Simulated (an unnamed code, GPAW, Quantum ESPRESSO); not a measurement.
**Angle-resolved view of monolayer LiC12**

Aim: the bands that angle-resolved photoemission would see on monolayer LiC12, and the vacuum level.

Calculated with the unnamed code, Quantum ESPRESSO 7.5 and GPAW 26.7.0; DFT, LDA, plane-wave PAW, default files, scalar-relativistic, in the first sound run; inputs show where later runs differ.

### Step 1. Starting point

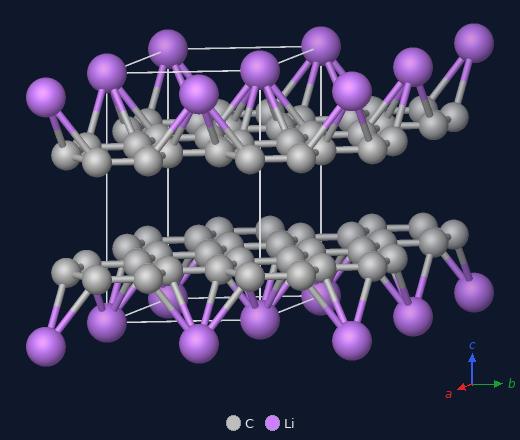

The starting structure, seen slightly off an axis (carbon light grey, lithium purple). 2×2×1 cells are drawn. Some periodic images of atoms are drawn too.

Coordinates:

```cif
data_structure
_symmetry_space_group_name_H-M 'P6/mmm'
_symmetry_Int_Tables_number 191
_cell_length_a 4.2791
_cell_length_b 4.2791
_cell_length_c 7.0270
_cell_angle_alpha 90.000
_cell_angle_beta 90.000
_cell_angle_gamma 120.000
_cell_volume 111.43
loop_
_atom_site_label
_atom_site_type_symbol
_atom_site_symmetry_multiplicity
_atom_site_Wyckoff_symbol
_atom_site_fract_x
_atom_site_fract_y
_atom_site_fract_z
_atom_site_occupancy
C1 C 12 n 0.00000 0.33318 0.26447 1
Li1 Li 1 a 0.00000 0.00000 0.00000 1
```

### Step 2. The crystal that the slab is cut from

The crystal itself, as given and without relaxation, is the reference for what the surface changes.

Input file input.yaml:

```yaml
crystal:
  lattice:
    - [4.2791361103, 0.0, 0.0]
    - [-2.1395680552, 3.7058405778, 0.0]
    - [0.0, 0.0, 7.02696526]
  atoms:
    - { symbol: C, position: [0.0, 0.33318053, 0.26447031] }
    - { symbol: C, position: [0.33318053, 0.0, 0.26447031] }
    - { symbol: C, position: [0.66681947, 0.66681947, 0.26447031] }
    - { symbol: C, position: [0.0, 0.66681947, 0.26447031] }
    - { symbol: C, position: [0.66681947, 0.0, 0.26447031] }
    - { symbol: C, position: [0.33318053, 0.33318053, 0.26447031] }
    - { symbol: C, position: [0.0, 0.66681947, 0.73552969] }
    - { symbol: C, position: [0.66681947, 0.0, 0.73552969] }
    - { symbol: C, position: [0.33318053, 0.33318053, 0.73552969] }
    - { symbol: C, position: [0.0, 0.33318053, 0.73552969] }
    - { symbol: C, position: [0.33318053, 0.0, 0.73552969] }
    - { symbol: C, position: [0.66681947, 0.66681947, 0.73552969] }
    - { symbol: Li, position: [0.0, 0.0, 0.0] }
kpoints:
  mp_grid: { grid: [12, 12, 6] }
scf:
  occupations: { method: fermi_dirac, width: 0.05 }
  n_extra_bands: 12
hamiltonian:
  xc: lda
  pseudopotentials: { kind: paw }
output:
  forces: true
  stress: true
  efg: { contact_densities: true }
  dos:
    projected: true
    de: 0.05
    e_range: [-30, 12]
    nscf_kmesh: { grid: [18, 18, 8] }
```

Run with:

```
dft run input.yaml --threads 4 --pin off --max-ram 12288MiB --backend cpu --events-out ev --progress --plain --runs-dir out
```

Numbers of over 12 decimals in the logs are rounded to 6 here.

Log:

```text
scf.n_extra_bands = 12 over 26 filled bands (N_el = 51.0): the run solves 38 bands
Engine: dft, x86_64-unknown-linux-gnu
Pseudopotentials: kind: paw
Pseudopotential: C, paw, valence charge 4, recommended cutoff 420 eV (normal), C.paw
Pseudopotential: Li, paw, valence charge 3, recommended cutoff 420 eV (normal), Li.paw
Functional definition: SPW92
  exchange = slater_x
  correlation = pw_c
Crystal: 13 atoms, lattice volume = 111.432 Å³
Basis set: ecut = 420 eV, 2177 PW (Γ)
Bands: 38, of which v1, the nominal top of the filled ones, is band 26 counted from 1 (25 counted from 0)
Symmetry: 24 space group operations
Space group: P6/mmm (ITA 191), of the structure as read, at distance tolerance 4.8e-5 Å
k-points: 76 of 864
Non-local potential: C, projectors of the file, l = 0: 2, l = 1: 2, l = 2: 1
Non-local potential: Li, projectors of the file, l = 0: 3, l = 1: 2, l = 2: 1
PAW form: soft (Blöchl's): semilocal exchange-correlation on the pseudo side does not see the compensation charge
PAW frozen core: C, regenerated for the run's functional, and the local potential with it (the file was generated under x = pbe(κ = 0.804, μ = 0.219515), c = pbe(β = 0.066725))
PAW one-centre angular grid: C, 110 points (default); XC on 64 Gauss nodes
PAW one-centre angular grid: Li, 110 points (default); XC on 64 Gauss nodes
Initial density: superposition of atomic densities (neutral atoms: chi_scale 0, normalization atom), corrected by the library's trained network
Initial wavefunctions: pseudopotential atomic-orbital guess
Functional: x = slater, c = lda
SCF iter   1: F=—  HF=-3117.930068 eV  |F-HF|=—  |Δ(HF+E_count)|=         —  Δρ=6.99e-3  dr2=6.03e-2  ethr=1.77e-3  ⟨swp⟩=9.1  Hψ=15549  notcnv=0  defer=84
preconditioner: auto → LDOS  [metal: Δε(μ)=0.027 eV  Ē_g=15.270 eV  σ=0.050 eV  W_gap=0.13  n_scr=22 (ndim 8)  ℏωp=24.6 eV  f_vac=0.022  D(μ)=2.30/eV (n_scr^D=22)  β→1.0]
SCF iter   2: F=—  HF=-3117.913952 eV  |F-HF|=—  |Δ(HF+E_count)|=   1.61e-2  Δρ=2.47e-3  dr2=8.77e-3  ethr=1.18e-4  ⟨swp⟩=2.8  Hψ=6150  notcnv=0  defer=377
SCF iter   3: F=—  HF=-3117.911301 eV  |F-HF|=—  |Δ(HF+E_count)|=   2.65e-3  Δρ=5.55e-4  dr2=8.49e-4  ethr=1.72e-5  ⟨swp⟩=2.0  Hψ=4611  notcnv=0  defer=377
SCF iter   4: F=—  HF=-3117.911074 eV  |F-HF|=—  |Δ(HF+E_count)|=   2.27e-4  Δρ=1.34e-4  dr2=3.11e-5  ethr=1.66e-6  ⟨swp⟩=2.0  Hψ=3682  notcnv=0  defer=377
SCF iter   5: F=—  HF=-3117.911064 eV  |F-HF|=—  |Δ(HF+E_count)|=   9.48e-6  Δρ=3.00e-5  dr2=1.24e-6  ethr=6.11e-8  ⟨swp⟩=2.0  Hψ=4577  notcnv=0  defer=377
SCF iter   6: F=-3117.911064 eV  HF=-3117.911064 eV  |F-HF|=2.87e-8  |Δ(HF+E_count)|=   4.35e-7  Δρ=4.95e-6  dr2=4.82e-8  ethr=1.96e-10  ⟨swp⟩=15.4  Hψ=16914  notcnv=0
SCF 1 converged in 6 iterations: F = -3117.911064 eV  dr2 = 4.82e-8
  greatest PAW one-centre occupation: 1.000 electrons in one spin orbital (limit 2), on the Li atom at site 12 (counted from 0), in its partial waves of l = 0
NSCF: frozen V_eff on 185 k-points
SCF converged after 6 iterations
Free energy (F): -3117.911064 eV
Harris-Foulkes:  -3117.911064 eV  (|F-HF|=2.87e-8)
Internal energy: -3117.893078 eV  (E = F + TS)
E sigma→0 (E₀):  -3117.902071 eV
Entropy (-TS):   -0.017985 eV (-1.383 meV/atom)
Fermi energy:    7.954888 eV
--- Per-component energies (eV) ---
  E_band       = -173.142220
  E_kinetic    = 1119.741198
  E_local      = -1961.820255  (includes V_loc(G=0)·N_el)
  E_nonlocal   = 306.887097
  E_hartree    = 596.088147
  E_xc         = -583.420179
  E_vxc        = -726.179869  (∫ρ·V_xc dr)
  E_paw        = -1121.508826  (= ΣΔE_a)
  E_vpaw       = -103.950436  (= ΣTr[D̂ρ^β])
  E_aug_tail   = 0.000113  (compensation charges beyond the density's cutoff)
  E_ewald      = -1474.614363
  E_core_change = 0.753990  (= ΣΔE_core)
  E_smearing   = -0.017985  (= −TS)
  E_closure    = -0.000000  (closes the sum)
  Σ components = -3117.911064   (vs F -3117.911064, Δ=0.00e0)
--- Forces (eV/Å), atoms counted from 1 ---
  atom   1  C     -0.00112825     0.00195418    -0.00413526
  atom   2  C      0.00225650     0.00000000    -0.00413526
  atom   3  C     -0.00112825    -0.00195418    -0.00413526
  atom   4  C      0.00112825    -0.00195418    -0.00413526
  atom   5  C     -0.00225650    -0.00000000    -0.00413526
  atom   6  C      0.00112825     0.00195418    -0.00413526
  atom   7  C      0.00112825    -0.00195418     0.00413526
  atom   8  C     -0.00225650    -0.00000000     0.00413526
  atom   9  C      0.00112825     0.00195418     0.00413526
  atom  10  C     -0.00112825     0.00195418     0.00413526
  atom  11  C      0.00225650     0.00000000     0.00413526
  atom  12  C     -0.00112825    -0.00195418     0.00413526
  atom  13  Li    -0.00000000     0.00000000     0.00000000
  max |Σ_I F_I| component: 2.34e-17 eV/Å
--- Stress (GPa, compression-positive) ---
       -5.698334       0.000000      -0.000000
        0.000000      -5.698334      -0.000000
       -0.000000      -0.000000      -1.439080
  P = ⅓ Tr σ = -4.2786 GPa (-42.786 kbar)
--- PAW observables at the nuclei: V_zz in 10²¹ V/m², potentials from the cell's mean, atoms counted from 1 ---
  atom   1  C  V_zz =    +1.810765   η = 0.0093   by run symmetry: allowed
            electrostatic potential = -413.072273 V   contact ρ = 850.284536 e/Å³
  atom   2  C  V_zz =    +1.810765   η = 0.0093   by run symmetry: allowed
            electrostatic potential = -413.072273 V   contact ρ = 850.284536 e/Å³
  atom   3  C  V_zz =    +1.810765   η = 0.0093   by run symmetry: allowed
            electrostatic potential = -413.072273 V   contact ρ = 850.284536 e/Å³
  atom   4  C  V_zz =    +1.810765   η = 0.0093   by run symmetry: allowed
            electrostatic potential = -413.072273 V   contact ρ = 850.284536 e/Å³
  atom   5  C  V_zz =    +1.810765   η = 0.0093   by run symmetry: allowed
            electrostatic potential = -413.072273 V   contact ρ = 850.284536 e/Å³
  atom   6  C  V_zz =    +1.810765   η = 0.0093   by run symmetry: allowed
            electrostatic potential = -413.072273 V   contact ρ = 850.284536 e/Å³
  atom   7  C  V_zz =    +1.810765   η = 0.0093   by run symmetry: allowed
            electrostatic potential = -413.072273 V   contact ρ = 850.284536 e/Å³
  atom   8  C  V_zz =    +1.810765   η = 0.0093   by run symmetry: allowed
            electrostatic potential = -413.072273 V   contact ρ = 850.284536 e/Å³
  atom   9  C  V_zz =    +1.810765   η = 0.0093   by run symmetry: allowed
            electrostatic potential = -413.072273 V   contact ρ = 850.284536 e/Å³
  atom  10  C  V_zz =    +1.810765   η = 0.0093   by run symmetry: allowed
            electrostatic potential = -413.072273 V   contact ρ = 850.284536 e/Å³
  atom  11  C  V_zz =    +1.810765   η = 0.0093   by run symmetry: allowed
            electrostatic potential = -413.072273 V   contact ρ = 850.284536 e/Å³
  atom  12  C  V_zz =    +1.810765   η = 0.0093   by run symmetry: allowed
            electrostatic potential = -413.072273 V   contact ρ = 850.284536 e/Å³
  atom  13  Li V_zz =    +0.070129   η = 0.0000   by run symmetry: allowed
            electrostatic potential = -166.229692 V   contact ρ = 91.187922 e/Å³
--- Band table (eV; the first three rows and the last of 76) ---
  k-point 0: bands = [... 22 lower, 5.8669, 6.2932, 6.2932, 7.2852, 7.2852, 7.4885, 7.4885, 9.9221, ... 8 higher]
  k-point 1: bands = [... 22 lower, 5.9479, 6.3607, 6.3607, 7.1715, 7.1715, 7.4005, 7.4005, 10.1926, ... 8 higher]
  k-point 2: bands = [... 22 lower, 6.1768, 6.5458, 6.5458, 6.8790, 6.8790, 7.1749, 7.1749, 10.9056, ... 8 higher]
  k-point 75: bands = [... 22 lower, 2.1757, 2.1757, 2.2822, 11.4648, 11.5004, 11.5004, 11.5782, 11.5782, ... 8 higher]
```

Wall time 9.4 s (4 threads of Intel Xeon Platinum 8488C (Sapphire Rapids), shared host); peak memory 0.68 GiB.

Reading the cycles: dr2 is the Hartree energy of the density residual (eV), the measure of convergence; HF is the Harris–Foulkes estimate of the energy, which meets the free energy F at convergence.

Numbers from this step:

```yaml
free_energy: -3117.9111 eV
energy_at_zero_smearing: -3117.9021 eV
smearing_term_ts: 0.01799 eV
fermi_energy: 7.955 eV
symmetry_operations: 24
pressure: -4.279 GPa
zero_of_energy: Fermi level
share_of_occupied_states_in_no_projected_shell: 0.0049 of the occupied states in the window
dos_at_the_fermi_level: 1.843 states/eV/cell
```

The DOS has structure finer than the step of the table below, so its rows give means over 2 eV, whole bins alone (the curve runs from -21.9 to 6.33 eV). Peaks (eV: height): total -15.2: 2.82, -13.1: 3.07, -8.3: 5.73, -7.5: 7.69; C 2p -13.1: 2.00, -8.3: 5.17, -7.5: 7.34, 1.1: 2.25; C 2s -20.1: 1.64, -18.1: 1.33, -17.8: 1.29, -15.2: 1.55; Li 2s -20.2: 0.0898, 3.5: 0.588, 4.7: 0.314, 5.8: 0.308.

* holds the states left over by the projection beside any projected weight of its own. Table of DOS by E, zero at the Fermi level; means over each step; values in states/eV/cell:

```csv
E (eV),total,C 2p,C 2s,Li 2p*,Li 2s
-20,1.21,0.199,0.962,0,0.0368
-18,1.91,0.693,1.18,0,0.0104
-16,2.14,0.966,1.15,0,0.00216
-14,1.83,1.10,0.705,0,0.00112
-12,2.01,1.40,0.588,0.00757,9.0e-4
-10,2.51,2.08,0.411,0.0206,0.00479
-8,4.77,4.45,0.272,0.0327,0.0195
-6,4.05,3.93,0.0937,0.0175,0.0125
-4,2.89,2.86,0.00958,0.0180,0.00238
-2,0.709,0.701,2.7e-4,0.00706,4.3e-5
0,1.45,1.38,1.5e-4,0.0653,7.4e-4
2,1.81,1.53,0.0137,0.112,0.159
4,1.95,1.04,0.0185,0.492,0.397
```

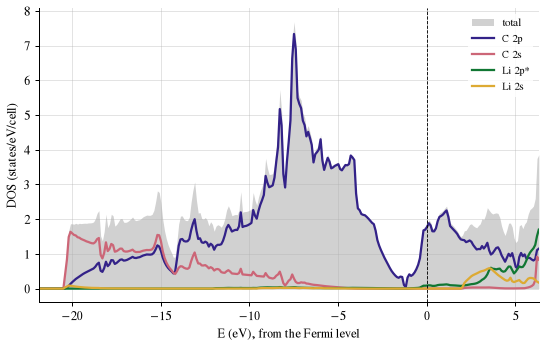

DOS against E.

The spectra weight each projected shell by its atomic cross section (Dirac–Hartree–Slater) and angular factor, for unpolarised light with the analyser at 54.7° from the beam. Broadening, on top of any smearing of the DOS itself: a Gaussian of 0.1 eV and a Lorentzian of 0.05 eV plus 0.08 times the binding energy (full widths), Fermi edge at 300 K. Curves are cut 10 eV under the photon energy, above any shell that the free atom's threshold puts out of reach, or at the lower edge of the window: 11.2 eV at 21.2 eV, 21.9 eV at 60 eV, 21.9 eV at 100 eV, 21.9 eV at 1486.7 eV and 21.9 eV at 9251.7 eV. Dipole terms alone, which is rough above 3 keV; no background, satellites or final-state effects.

How the area divides among the shells (%):

| shell | 21.2 eV | 60 eV | 100 eV | 1486.7 eV | 9251.7 eV |
| --- | --- | --- | --- | --- | --- |
| C 2s | 1.2 | 24.6 | 39.2 | 90.0 | 98.2 |
| C 2p | 98.7 | 75.3 | 60.7 | 9.9 | 1.8 |

Cross sections used, in Mb an electron:

| shell | 21.2 eV | 60 eV | 100 eV | 1486.7 eV | 9251.7 eV |
| --- | --- | --- | --- | --- | --- |
| C 2s | 0.58 | 0.38 | 0.18 | 3.1e-4 | 1.3e-6 |
| C 2p | 2.7 | 0.33 | 0.079 | 9.8e-6 | 6.5e-9 |

At this lattice the functional leaves a pressure of -4.3 GPa, which narrows the bands against the functional's own equilibrium. At the Fermi level the DOS is 1.84 states/eV a cell, and on the broadened curves C 2p holds 95 % of the total there.

(Part 1 of 8 ends here.)

[Logs are printed without paths, hosts, clocks, repeated set-up lines and the standing remarks that a program may print on its own settings, such as how far it seeks lower states.]

[Hosts, paths, dates, database ids (printed as entryN), source tags and the programs' standing remarks are cut or masked in the printed files.]

[Maps of the electrostatic potential energy from the unnamed code leave out the sawtooth potential of an applied field or a dipole correction, so their vacuum need not be flat; work functions include it.]
